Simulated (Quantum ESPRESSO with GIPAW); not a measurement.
# ³¹P powder pattern of Mg₃P₂O₈ at rest

Mg₃P₂O₈, monoclinic, space group P2₁/c (No. 14). The magnetic shielding tensors come from a GIPAW calculation (PBEsol, Quantum ESPRESSO), with the atoms as given. A straight line, fitted to 5 measured shifts of other solids with a scatter of 0.8 ppm, turns shielding into shift; the zero is 85 % H₃PO₄ in water. The plot shows what the P site would give in a powder that doesn't spin, from the shielding tensor alone; couplings to other nuclei are left out, and 0.49 ppm of broadening is added. The tensor is scaled by the slope of the line, as the shift is.

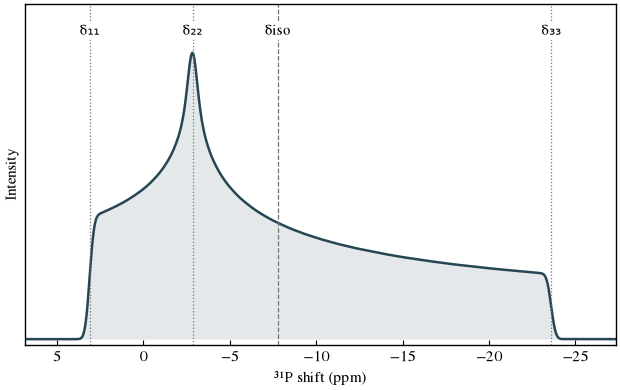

Each P atom has four O at 1.51 to 1.54 Å, none of them bridging. The pattern begins at δ₁₁ = 3.1 ppm, peaks at δ₂₂ = −2.8 ppm and ends at δ₃₃ = −23.6 ppm: the shifts with the field along each of the tensor's own axes. The span is 26.7 ppm and the skew 0.55; the mean of the three, −7.8 ppm, is where the line stands under fast magic-angle spinning.

The run (Quantum ESPRESSO's gipaw.x, NMR shieldings, PBEsol, Mg3P2O8, 26 atoms, k-mesh 3×2×2, cutoff 65 Ry) took 19 min on 8 MPI ranks of Arm Neoverse V2, shared host. The earlier runs whose files it reads are not counted.

[This study's Quantum ESPRESSO runs used a patched development version (8.0dev).]
